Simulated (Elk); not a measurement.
# Fixed-spin-moment curve of HfCo, part 2 of 2

How stiff is the moment of HfCo, and are there other minima?

Elk 11.2.3 (patched build); PBE; all-electron APW+lo, Dirac cores, scalar-relativistic bands.

So far. Step 2 (Unconstrained state): After 21 cycles the largest moment stands at 1.14 μB. Step 3 (Moment fixed at 0.8 μB): It lies 37.5 meV a cell above the free run.

### 4. Moment fixed at 1.2 μB

Input file elk.in:

```
tasks
  1

xctype
  20

rgkmax
  7.0

nempty
  20

swidth
  0.002

reducebf
  0.5

epsengy
  1e-05

maxscl
  120

lmaxi
  3

vkloff
  0.500000 0.500000 0.500000

spinpol
  .true.

fsmtype
  1

momfix
  0.000000 0.000000 1.200000

taufsm
  0.005

sppath
  './'

avec
  5.97909345832 0.00000000000 0.00000000000
  0.00000000000 5.97909345832 0.00000000000
  0.00000000000 0.00000000000 5.97909345832

atoms
  2
  'Hf.in'
  1
  0.5000000000 0.5000000000 0.5000000000   0.000000 0.000000 0.000000
  'Co.in'
  1
  0.0000000000 0.0000000000 0.0000000000   0.000000 0.000000 -0.000060

ngridk
  4 4 4
```

Command:

```bash
$ OMP_NUM_THREADS=2 elk
```

Numbers of over 12 decimals in the logs are rounded to 6 here.

What it wrote:

```text
Warning(gndstate): core states of species 2 leak from the muffin-tin :   0.5715553782E-03

--- INFO.OUT ---
┌─────────────────────────┐
│ Elk code version 11.2.3 │
└─────────────────────────┘

All units are atomic (Hartree, Bohr, etc.)

┌──────────────────────────────────────────┐
│ Ground-state run resuming from STATE.OUT │
└──────────────────────────────────────────┘

Lattice vectors :
   5.979093458       0.000000000       0.000000000
   0.000000000       5.979093458       0.000000000
   0.000000000       0.000000000       5.979093458
[...]
total charge                :    99.00000000
 error                       :   0.1448891381E-02

Moments :
 interstitial                :  -0.1972124025E-01
 muffin-tins
  species : 1 (Hf)
   atom 1                    :  -0.1627941915E-02
  species : 2 (Co)
   atom 1                    :    1.221364200
 total in muffin-tins        :    1.219736258
 total moment                :    1.200015018

FSM global effective field   :  -0.2089192087E-01

┌──────────────────────────────┐
│ Self-consistent loop stopped │
└──────────────────────────────┘

Warning : core states of species 2 leak from the muffin-tin :   0.5715553782E-03

Wrote STATE.OUT

[key lines of the parts left out:]
total energy                :     -16491.324202733
```

Elapsed: 50 s, on 2 threads of Arm Neoverse V2, shared host; peak memory 0.18 GiB.

Read from the output:

- magnetization: 1.200 μB

It lies 105 meV a cell above the free run.

### 5. Moment fixed at 1.599 μB

elk.in: that of step 4 with these lines changed.

```diff
@@ -37,3 +37,3 @@
 momfix
-  0.000000 0.000000 1.200000
+  0.000000 0.000000 1.599000
```

Command:

```bash
$ OMP_NUM_THREADS=2 elk
```

What it wrote:

```text
Warning(gndstate): core states of species 2 leak from the muffin-tin :   0.5711184926E-03

--- INFO.OUT ---
┌─────────────────────────┐
│ Elk code version 11.2.3 │
└─────────────────────────┘

All units are atomic (Hartree, Bohr, etc.)

┌──────────────────────────────────────────┐
│ Ground-state run resuming from STATE.OUT │
└──────────────────────────────────────────┘

Lattice vectors :
   5.979093458       0.000000000       0.000000000
   0.000000000       5.979093458       0.000000000
   0.000000000       0.000000000       5.979093458
[...]
total charge                :    99.00000000
 error                       :   0.1420343034E-02

Moments :
 interstitial                :   0.7756948203E-01
 muffin-tins
  species : 1 (Hf)
   atom 1                    :   0.1418911549
  species : 2 (Co)
   atom 1                    :    1.379542259
 total in muffin-tins        :    1.521433414
 total moment                :    1.599002896

FSM global effective field   :  -0.2179314919E-01

┌──────────────────────────────┐
│ Self-consistent loop stopped │
└──────────────────────────────┘

Warning : core states of species 2 leak from the muffin-tin :   0.5711184926E-03

Wrote STATE.OUT

[key lines of the parts left out:]
total energy                :     -16491.315629425
```

The job ended after 48 s (2 threads; peak memory 0.18 GiB; 89 s of CPU time).

Numbers from this step:

| Quantity | Value |
| --- | --- |
| magnetization | 1.599 μB |

It lies 338 meV a cell above the free run.

### 6. Moment fixed at 0.6 μB

elk.in: that of step 5 with these lines changed.

```diff
@@ -37,3 +37,3 @@
 momfix
-  0.000000 0.000000 1.599000
+  0.000000 0.000000 0.600000
```

Command:

```bash
$ OMP_NUM_THREADS=2 elk
```

What it wrote:

```text
Warning(gndstate): failed to reach self-consistency after 120 loops
Warning(gndstate): core states of species 2 leak from the muffin-tin :   0.5742516412E-03

--- INFO.OUT ---
┌─────────────────────────┐
│ Elk code version 11.2.3 │
└─────────────────────────┘

All units are atomic (Hartree, Bohr, etc.)

┌──────────────────────────────────────────┐
│ Ground-state run resuming from STATE.OUT │
└──────────────────────────────────────────┘

Lattice vectors :
   5.979093458       0.000000000       0.000000000
[...]
total charge                :    99.00000000
[...]
Moments :
 interstitial                :  -0.5482060547E-01
 muffin-tins
  species : 1 (Hf)
   atom 1                    :  -0.8065523054E-01
  species : 2 (Co)
   atom 1                    :   0.7359538303
 total in muffin-tins        :   0.6552985998
 total moment                :   0.6004779943

FSM global effective field   :   0.6602066522E-02

┌──────────────────────────────┐
│ Self-consistent loop stopped │
└──────────────────────────────┘

Warning : core states of species 2 leak from the muffin-tin :   0.5742516412E-03

Wrote STATE.OUT

[key lines of the parts left out:]
total energy                :     -16491.325393633
```

Elapsed: 1.8 min, on 2 threads; peak memory 0.19 GiB.

No converged result was reached; the numbers in the log don't describe the system.

More loops from the saved state are the next try.

After 120 loops the RMS change of the potential stands at 1e-05 Ha, and it does not fall steadily.

### 7. The curve

In all 9 moments were held (0, 0.2, 0.4, 0.6, 0.8, 1, 1.2, 1.399, 1.599 μB), each run going on from a saved state. The curve holds those that converged and the free run; sizes are given without sign.

Table of energy over the lowest by total spin moment:

```csv
total spin moment (μB a cell),energy over the lowest (meV a cell)
0.800,37.5
0.999,0
1.200,105
1.399,220
1.599,338
```

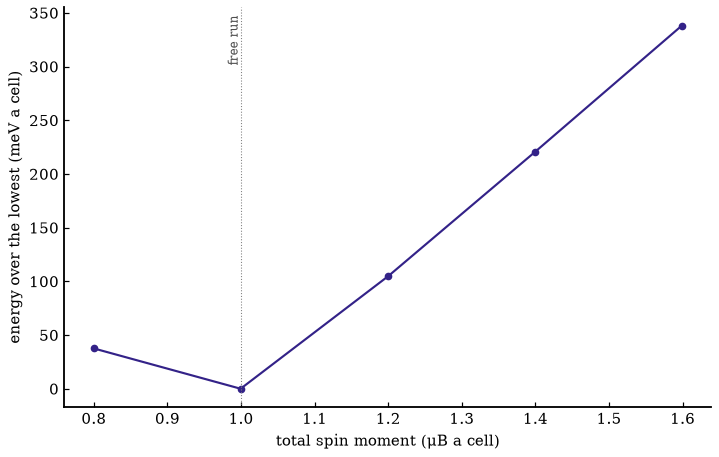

Energy over the lowest, plotted against total spin moment.

The slope dE/dM read from the holding field by total spin moment:

```csv
total spin moment (μB a cell),slope dE/dM read from the holding field (meV/μB)
0.800,-211
1.200,568
1.399,587
1.599,593
```

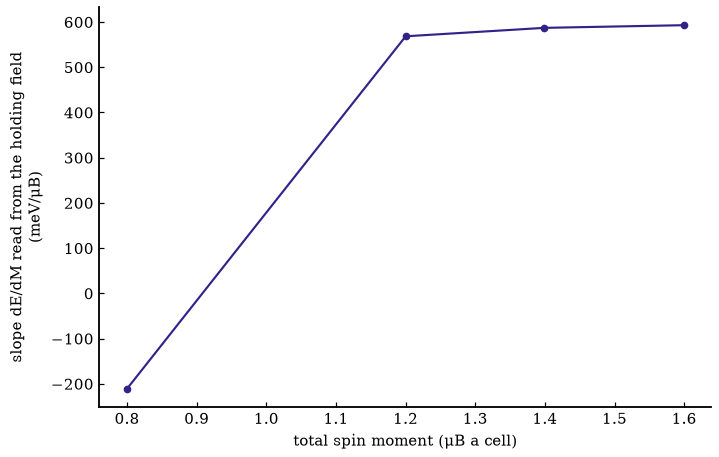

Slope dE/dM read from the holding field against total spin moment.

### 8. Outcome

* moment of the free run: 0.999 μB a cell
* moment of the lowest point: 0.999 μB a cell

What this shows: The curve is lowest at 0.999 μB a cell and has risen by 338 meV at 1.60 μB. The mesh is coarse, so moments near whole numbers and kinks in the slope can come from the sampling. 5 of 9 held runs did not converge (0.6, 0.4, 0.2, 0, 1 μB), so the curve is unknown there, but for the point that the free run covers, and other minima can't be ruled out. The field's energy is not in the curve.

[Logs and program files are shortened in this print: banners, set-up blocks, solver, clock and traceback lines can be left out without a mark of their own.]

[Logs are printed without paths, hosts, clocks, repeated set-up lines and the standing remarks that a program may print on its own settings, such as how far it seeks lower states.]

[Hosts, paths, dates, database ids (printed as entryN), source tags and the programs' standing remarks are cut or masked in the printed files.]

[Where a cell is said to come from a database of computed structures, the database is the Materials Project.]
